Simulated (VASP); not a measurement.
**Lattice of CoPdO2 across functionals and dispersion corrections**

Aim: relax CoPdO2 at several levels and hold each cell against experiment. The levels: LDA, PBEsol, PBE, r2SCAN, PBE + D3(BJ) and r2SCAN + rVV10. The start is a computed cell from the Materials Project.

Main program and level: VASP 6.6.1; LDA, spin-polarised from a ferromagnetic start (one magnetic atom a cell); plane waves and PAW (Co, Pd, O), in the first sound run; inputs show where later runs differ.

Experimental background.

For PdCoO2, delafossite 3R (powdered crystals grown by chemical vapor transport), “Crystal-Chemical Origins of the Ultrahigh Conductivity of Metallic Delafossites” (2023, arxiv:2308.14257) gives, by powder X-ray diffraction: lattice constant a (a, hexagonal setting, CVT-grown) 2.8306 ± 0.0002 Å [Single representative CVT batch; average over all CVT batches is 2.8302 Å; measurement …]; lattice constant c (c, hexagonal setting, CVT-grown) 17.746 ± 0.002 Å [Single representative CVT batch; average over all CVT batches is 17.745 Å; measurement …].

## 1. Set-up

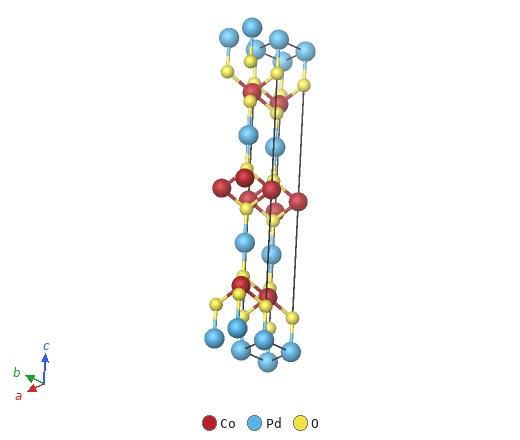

Start, viewed from a free direction; cobalt red, palladium blue, oxygen yellow. 1×2×1 cells are drawn. This picture shows the conventional cell, with its axes. Some periodic images of atoms are drawn too.

As a file:

```xyz
4
Lattice="1.4317 0.8266 5.9578 -1.4317 0.8266 5.9578 0.0000 -1.6532 5.9578" Properties=species:S:1:pos:R:3 pbc="T T T"
Co    0.0000    0.0000    8.9367
Pd    0.0000    0.0000    0.0000
O     0.0000    0.0000   15.8630
O     0.0000    0.0000    2.0103
```

## 2. Relaxation with LDA

The start need not lie at this functional's minimum. ISIF = 3 frees volume, shape and positions, and EDIFFG sets the threshold on forces and stress at which the search stops. LDA, the lowest rung, knows the local density alone.

Input file INCAR:

```
SYSTEM = CoPdO2
PREC = Accurate
ENCUT = 560
EDIFF = 1E-06
NELM = 100
ISMEAR = -1
SIGMA = 0.05
LREAL = .FALSE.
ALGO = Normal
GGA = CA
NBANDS = 23
ISPIN = 2
MAGMOM = 2 0 0 0
LMAXMIX = 4
LORBIT = 11
LWAVE = .FALSE.
LCHARG = .FALSE.
KPAR = 4
IBRION = 2
NSW = 60
ISIF = 3
EDIFFG = -0.01
```

Input file POSCAR:

```
CoPdO2
1.0
    1.4316899074      0.8265865534      5.9577715763
   -1.4316899074      0.8265865534      5.9577715763
    0.0000000000     -1.6531731068      5.9577715763
Co Pd O
1 1 2
Direct
    0.5000000000      0.5000000000      0.5000000000
    0.0000000000      0.0000000000      0.0000000000
    0.8875240000      0.8875240000      0.8875240000
    0.1124760000      0.1124760000      0.1124760000
```

Input file KPOINTS:

```
Automatic mesh
0
Gamma
11 11 11
0 0 0
```

Potentials, in the order of the species: Co, Pd and O (PBE family, release 64).

The run is started by

```
$ mpirun -np 4 vasp_std
```

The log of the run:

```text
[banner, memory and clock lines left out]
running    4 mpi-ranks, on    1 nodes
 distrk:  each k-point on    1 cores,    4 groups
 distr:  one band on    1 cores,    1 groups

 POSCAR found type information on POSCAR CoPdO
 POSCAR found :  3 types and       4 ions
|                                                                             |
|               ----> ADVICE to this user running VASP <----                  |
|                                                                             |
|     You enforced a specific xc type in the INCAR file but a different       |
|     [... a line on the potential file left out ...]
|     I HOPE YOU KNOW WHAT YOU ARE DOING!                                     |
|                                                                             |

 LDA part: xc-table for (Slater(with rela. corr.)+CA(PZ))
 , standard interpolation
 POSCAR, INCAR and KPOINTS ok, starting setup
 FFT: planning ... GRIDC
 FFT: planning ... GRID_SOFT
 FFT: planning ... GRID
 WAVECAR not read
 entering main loop
       N       E                     dE             d eps       ncg     rms          rms(c)
DAV:   1     0.249863441160E+03    0.24986E+03   -0.15648E+04 13472   0.156E+03
DAV:   2    -0.150654036579E+02   -0.26493E+03   -0.23855E+03 14510   0.362E+02
DAV:   3    -0.350313973331E+02   -0.19966E+02   -0.19413E+02 16057   0.112E+02
DAV:   4    -0.353698882890E+02   -0.33849E+00   -0.33804E+00 15953   0.150E+01
DAV:   5    -0.353789144476E+02   -0.90262E-02   -0.90249E-02 17316   0.242E+00    0.289E+01
DAV:   6    -0.612196407887E+02   -0.25841E+02   -0.17371E+02 17671   0.162E+02    0.728E+01
DAV:   7    -0.356746008019E+02    0.25545E+02   -0.26065E+01 19176   0.815E+01    0.269E+01
DAV:   8    -0.303472649838E+02    0.53273E+01   -0.16368E+01 18726   0.109E+02    0.949E+00
DAV:   9    -0.301686386086E+02    0.17863E+00   -0.36763E+00 17925   0.175E+01    0.689E+00
DAV:  10    -0.298272402020E+02    0.34140E+00   -0.52368E-01 20554   0.120E+01    0.240E+00
DAV:  11    -0.298312316890E+02   -0.39915E-02   -0.98890E-02 16099   0.276E+00    0.122E+00
DAV:  12    -0.298293713041E+02    0.18604E-02   -0.82634E-03 19507   0.166E+00    0.539E-01
DAV:  13    -0.298291649670E+02    0.20634E-03   -0.21572E-03 19365   0.752E-01    0.140E-01
DAV:  14    -0.298291330222E+02    0.31945E-04   -0.40915E-04 19276   0.179E-01    0.768E-02
DAV:  15    -0.298291134171E+02    0.19605E-04   -0.15065E-04 20911   0.178E-01    0.344E-02
DAV:  16    -0.298291147285E+02   -0.13114E-05   -0.17939E-05 15371   0.355E-02    0.260E-02
DAV:  17    -0.298291084902E+02    0.62383E-05   -0.75439E-06 20335   0.435E-02    0.834E-03
DAV:  18    -0.298291083036E+02    0.18667E-06   -0.12221E-06  8326   0.117E-02
   1 F= -.29829108E+02 E0= -.29827412E+02  d E =-.298291E+02  mag=     0.0000
 curvature:   0.00 expect dE= 0.000E+00 dE for cont linesearch  0.000E+00
 trial: gam= 0.00000 g(F)=  0.791E-02 g(S)=  0.743E+00 ort = 0.000E+00 (trialstep = 0.100E+01)
 search vector abs. value=  0.751E+00
 bond charge predicted
       N       E                     dE             d eps       ncg     rms          rms(c)
DAV:   1    -0.366402141313E+02   -0.68111E+01   -0.12888E+02 16022   0.121E+02    0.249E+01
DAV:   2    -0.304339343770E+02    0.62063E+01   -0.20236E+01 17174   0.566E+01    0.740E+00
DAV:   3    -0.303355311639E+02    0.98403E-01   -0.42524E+00 18938   0.462E+01    0.934E+00
DAV:   4    -0.297925978862E+02    0.54293E+00   -0.43032E+00 19197   0.278E+01    0.280E+00
DAV:   5    -0.296921885327E+02    0.10041E+00   -0.23479E-01 18508   0.898E+00    0.153E+00
DAV:   6    -0.296732854821E+02    0.18903E-01   -0.37981E-02 18902   0.233E+00    0.577E-01
DAV:   7    -0.296692387459E+02    0.40467E-02   -0.12664E-02 17891   0.149E+00    0.117E-01
DAV:   8    -0.296693620547E+02   -0.12331E-03   -0.15202E-03 15273   0.287E-01    0.684E-02
DAV:   9    -0.296693556915E+02    0.63633E-05   -0.49990E-05 19682   0.828E-02    0.226E-02
DAV:  10    -0.296693566195E+02   -0.92803E-06   -0.10064E-05 16940   0.272E-02    0.502E-03
DAV:  11    -0.296693565097E+02    0.10977E-06   -0.51790E-07  8837   0.118E-02
   2 F= -.29669357E+02 E0= -.29668337E+02  d E =0.159752E+00  mag=     0.0000
[... from here on, the cycles between the ionic steps are left out ...]
   3 F= -.30005767E+02 E0= -.30004667E+02  d E =-.176659E+00  mag=    -0.0000
   4 F= -.30005866E+02 E0= -.30004769E+02  d E =-.176758E+00  mag=    -0.0000
   5 F= -.30005815E+02 E0= -.30004720E+02  d E =-.176706E+00  mag=     0.0000
   6 F= -.30008330E+02 E0= -.30007225E+02  d E =-.251511E-02  mag=     0.0000
   7 F= -.30008485E+02 E0= -.30007377E+02  d E =-.267030E-02  mag=     0.0000
   8 F= -.30008583E+02 E0= -.30007467E+02  d E =-.978552E-04  mag=     0.0000
   9 F= -.30008784E+02 E0= -.30007672E+02  d E =-.299636E-03  mag=    -0.0000
  10 F= -.30008784E+02 E0= -.30007672E+02  d E =-.299513E-03  mag=    -0.0000
 curvature:  -0.28 expect dE=-0.853E-05 dE for cont linesearch -0.826E-06
 ZBRENT: accuracy reached
 trial: gam=-0.02595 g(F)=  0.137E-04 g(S)=  0.169E-04 ort = 0.610E-04 (trialstep = 0.860E+00)
 search vector abs. value=  0.283E-04
 bond charge predicted
       N       E                     dE             d eps       ncg     rms          rms(c)
DAV:   1    -0.300088962504E+02   -0.11181E-03   -0.40485E-03 13712   0.616E-01    0.893E-02
DAV:   2    -0.300088202041E+02    0.76046E-04   -0.35967E-04 17486   0.325E-01    0.473E-02
DAV:   3    -0.300088289757E+02   -0.87716E-05   -0.25222E-04 18286   0.344E-01    0.611E-02
DAV:   4    -0.300087944115E+02    0.34564E-04   -0.96099E-05 19222   0.194E-01    0.177E-02
DAV:   5    -0.300087928311E+02    0.15804E-05   -0.40249E-06 14486   0.266E-02    0.878E-03
DAV:   6    -0.300087924840E+02    0.34713E-06   -0.18546E-06  8964   0.131E-02
  11 F= -.30008792E+02 E0= -.30007682E+02  d E =-.813363E-05  mag=     0.0000
 trial-energy change:   -0.000008  1 .order   -0.000006   -0.000025    0.000012
 step:   0.5806(harm=  0.5806)  dis= 0.00026  next Energy=   -30.008793 (dE=-0.843E-05)
 reached required accuracy - stopping structural energy minimisation
```

It took 21 min on 4 MPI ranks of AMD EPYC 9R14 (Zen 4), shared host; peak memory 2 GiB; 85 min of CPU time.

Lines that name or quote the potential files are left out of all logs, and their timing lines are given in words.

Parts of OUTCAR (step 2):

```text
ion  position               nearest neighbor table
   1  0.500  0.500  0.500-   4 1.92   3 1.92   4 1.92   4 1.92   3 1.92   3 1.92
   2  0.000  0.000  0.000-   3 2.01   4 2.01
   3  0.888  0.888  0.888-   1 1.92   1 1.92   1 1.92   2 2.01
   4  0.112  0.112  0.112-   1 1.92   1 1.92   1 1.92   2 2.01

  LATTYP: Found a trigonal (rhomboedric) cell.
 ALAT       =     6.1828814865
 COS(alpha) =     0.8927626487

 Subroutine GETGRP returns: Found 12 space group operations
 (whereof 12 operations were pure point group operations)

The static configuration has the point symmetry D_3d.

 Found    146 irreducible k-points:

   k-points           NKPTS =    146   k-points in BZ     NKDIM =    146   number of bands    NBANDS=     23

   dimension x,y,z NGX =    48 NGY =   48 NGZ =   48
   dimension x,y,z NGXF=    96 NGYF=   96 NGZF=   96

   ENCUT  =  560.0 eV  41.16 Ry    6.42 a.u.  11.93 11.93 11.93*2*pi/ulx,y,z

   NELECT =      31.0000    total number of electrons

 k-points in reciprocal lattice and weights: Automatic mesh
   0.00000000  0.00000000  0.00000000       0.001
   0.09090909  0.00000000 -0.00000000       0.005
   0.18181818  0.00000000 -0.00000000       0.005
   0.27272727 -0.00000000  0.00000000       0.005
   0.36363636 -0.00000000 -0.00000000       0.005
   0.45454545 -0.00000000 -0.00000000       0.005
   0.09090909  0.09090909 -0.00000000       0.005
   0.18181818  0.09090909 -0.00000000       0.009
   0.27272727  0.09090909 -0.00000000       0.009
[...]
0.45454545  0.45454545  0.45454545       0.002
  -0.45454545  0.45454545  0.45454545       0.005

 average (electrostatic) potential at core
       1 -80.1747       2 -72.2249       3 -68.1678       4 -68.1678

 E-fermi :   8.1724

 spin component 1
 k-point     1 :       0.0000    0.0000    0.0000
  band No.  band energies     occupation
    ...
     12       6.5048      1.00000
     13       6.5048      1.00000
     14       6.7381      1.00000
     15       6.7381      1.00000
     16       7.2821      1.00000
     17      10.4652      0.00000
     18      10.4652      0.00000
     19      11.5442      0.00000
     20      14.6774      0.00000
     21      18.0687      0.00000
    ...

 k-point     2 :       0.0909    0.0000   -0.0000
  band No.  band energies     occupation
    ...
     12       6.3794      1.00000
     13       6.5160      1.00000
     14       6.8362      1.00000
     15       6.9872      1.00000
     16       7.3212      1.00000
     17      10.2478      0.00000
     18      10.3817      0.00000
     19      11.6684      0.00000
     20      15.1210      0.00000
     21      18.3007      0.00000
    ...

 k-point     3 :       0.1818    0.0000   -0.0000
  band No.  band energies     occupation
    ...
     12       6.1872      1.00000
     13       6.5007      1.00000
     14       6.9738      1.00000
     15       7.4179      1.00000
     16       7.4502      1.00000
     17       9.8269      0.00000
     18      10.1842      0.00000
     19      11.9076      0.00000
     20      16.1735      0.00000
     21      18.9238      0.00000
    ...

 k-point     4 :       0.2727   -0.0000    0.0000
  band No.  band energies     occupation
    ...
     12       6.5145      1.00000
     13       6.8415      1.00000
     14       7.0951      1.00000
     15       7.6141      0.99999
     16       7.6639      0.99996
     17       9.5557      0.00000
     18      10.0056      0.00000
     19      12.0408      0.00000
     20      17.4077      0.00000
     21      19.4648      0.00000
    ...

 k-point     5 :       0.3636   -0.0000   -0.0000
  band No.  band energies     occupation
    ...
     12       6.6354      1.00000
     13       7.4993      1.00000
     14       7.5028      1.00000
     15       7.6064      0.99999
     16       7.9419      0.99014
     17       9.5629      0.00000
     18       9.9484      0.00000
     19      11.9809      0.00000
     20      18.4201      0.00000
     21      18.5351      0.00000
    ...

 k-point     6 :       0.4545   -0.0000   -0.0000
  band No.  band energies     occupation
    ...
     11       6.6288      1.00000
     12       6.8421      1.00000
     13       7.3622      1.00000
     14       7.5921      0.99999
     15       7.9454      0.98944
     16       8.9787      0.00000
     17       9.6700      0.00000
     18       9.9629      0.00000
     19      11.7596      0.00000
     20      17.1284      0.00000
    ...

  Total        0.0014006      0.0014006      0.0283479     -0.0000000      0.0000000     -0.0000000
  in kB        0.0573253      0.0573253      1.1602475     -0.0000000      0.0000000     -0.0000000
  external PRESSURE =       0.4249661 kB  Pullay stress =       0.0000000 kB

  energy-cutoff  :      560.00
  volume of cell :       39.15
      direct lattice vectors                 reciprocal lattice vectors
     1.393057279  0.804281995  5.823081077     0.358922786  0.207224167  0.057243464
    -1.393057279  0.804281995  5.823081077    -0.358922786  0.207224167  0.057243464
     0.000000000 -1.608563990  5.823081077     0.000000000 -0.414448335  0.057243464

 POSITION                                       TOTAL-FORCE (eV/Angst)
 -----------------------------------------------------------------------------------
      0.00000      0.00000      8.73462         0.000000      0.000000      0.000000
      0.00000      0.00000     17.46924        -0.000000      0.000000      0.000000
      0.00000      0.00000     15.50607         0.000000     -0.000000     -0.001003
      0.00000      0.00000      1.96317         0.000000      0.000000      0.001003
 -----------------------------------------------------------------------------------
    total drift:                               -0.000000      0.000000     -0.000000

  FREE ENERGIE OF THE ION-ELECTRON SYSTEM (eV)
  ---------------------------------------------------
  free  energy   TOTEN  =       -30.0087924840 eV

  energy  without entropy=      -30.0065714139  energy(sigma->0) =      -30.00768195

 reached required accuracy - stopping structural energy minimisation

 total charge
# of ion       s       p       d       tot
------------------------------------------
    1        0.461   0.741   7.426   8.628
    2        0.490   0.531   8.484   9.504
    3        1.542   3.450   0.000   4.992
    4        1.542   3.450   0.000   4.992
--------------------------------------------------
tot          4.035   8.173  15.910  28.117

 magnetization (x)
# of ion       s       p       d       tot
------------------------------------------
    1        0.000   0.000   0.000   0.000
    2        0.000   0.000  -0.000   0.000
    3       -0.000   0.000   0.000  -0.000
    4       -0.000   0.000   0.000  -0.000
--------------------------------------------------
tot         -0.000   0.000   0.000   0.000

[... 1 further part left out ...]
```

CONTCAR:

```
CoPdO2
   1.00000000000000
     1.3930572786913937    0.8042819948182784    5.8230810771613735
    -1.3930572786913937    0.8042819948182784    5.8230810771613735
     0.0000000000000000   -1.6085639896365569    5.8230810771613735
  Co              Pd              O
     1     1     2
Direct
     0.5000000000000000    0.5000000000000000    0.5000000000000000
     1.0000000000000000    1.0000000000000000    1.0000000000000000
     0.8876214369833099    0.8876214369833099    0.8876214369833099
     0.1123785630166903    0.1123785630166903    0.1123785630166903
```

The moments of the start collapse, so the state is non-magnetic; other starts or orders were not tried. The PAW data sets were made with PBE, though LDA sets exist; this is a small mismatch. Oxides and halides of Co are often magnetic insulators, and a metal at this level, without U or exact exchange, may be an artefact. The run keeps the 12 symmetry operations of its start, so it cannot find a distortion of lower symmetry.

Relaxation path:

```csv
step,energy less that of the first step (eV),largest force (eV/Å),pressure (GPa),volume (Å³)
1,0.0000,0.2863,-17.08,42.30
2,0.1598,0.6646,32.36,35.77
3,-0.1767,0.0683,-0.60,39.36
4,-0.1768,0.0765,-0.27,39.30
5,-0.1767,0.0849,0.15,39.24
6,-0.1792,0.0909,0.34,39.14
7,-0.1794,0.0916,0.37,39.11
8,-0.1795,0.0578,-0.51,39.22
9,-0.1797,0.0096,-0.16,39.17
10,-0.1797,0.0119,-0.08,39.17
11,-0.1797,0.0010,0.04,39.15
```

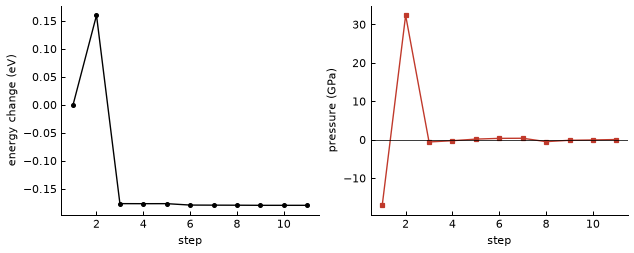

Energy and pressure along the relaxation.

```csv
"conventional cell, symmetrised",before,after,change
a (Å),2.863,2.786,-2.7 %
b (Å),2.863,2.786,-2.7 %
c (Å),17.873,17.469,-2.3 %
volume (Å³/atom),10.58,9.79,-7.5 %
```

Final coordinates:

```xyz
4
Lattice="1.3931 0.8043 5.8231 -1.3931 0.8043 5.8231 0.0000 -1.6086 5.8231" Properties=species:S:1:pos:R:3 pbc="T T T"
Co    0.0000    0.0000    8.7346
Pd    0.0000    0.0000    0.0000
O     0.0000    0.0000   15.5061
O     0.0000    0.0000    1.9632
```

Numbers from this step:

```yaml
electrons: 31
bands: 23
irreducible_k_points: 146
symmetry_operations: 12
free_energy_toten: -30.01 eV
energy_at_zero_smearing: -30.01 eV
fermi_energy: 8.172 eV
pressure: 0.04250 GPa
metallic: yes
scf_cycles_over_all_ionic_steps: 89
```

The spin moment in the PAW sphere vanishes on all atoms.

It ends with a largest force of 0.001 eV/Å and a pressure of 0.04 GPa. The conventional cell has a = 2.786 and c = 17.469 Å.

(Part 1 of 3 ends here.)

[Lines on the potential files, build, host, timing and source positions are cut from VASP's logs without a mark.]

[Logs are printed without paths, hosts, clocks, repeated set-up lines and the standing remarks that a program may print on its own settings, such as how far it seeks lower states.]

[Hosts, paths, dates, database ids (printed as entryN), source tags and the programs' standing remarks are cut or masked in the printed files.]

[A measured line is paired with the nearest computed mode of its activity, which favours agreement.]

[In band tables of VASP the shares of atoms and orbitals are scaled to a sum of 1 inside the atoms' spheres.]
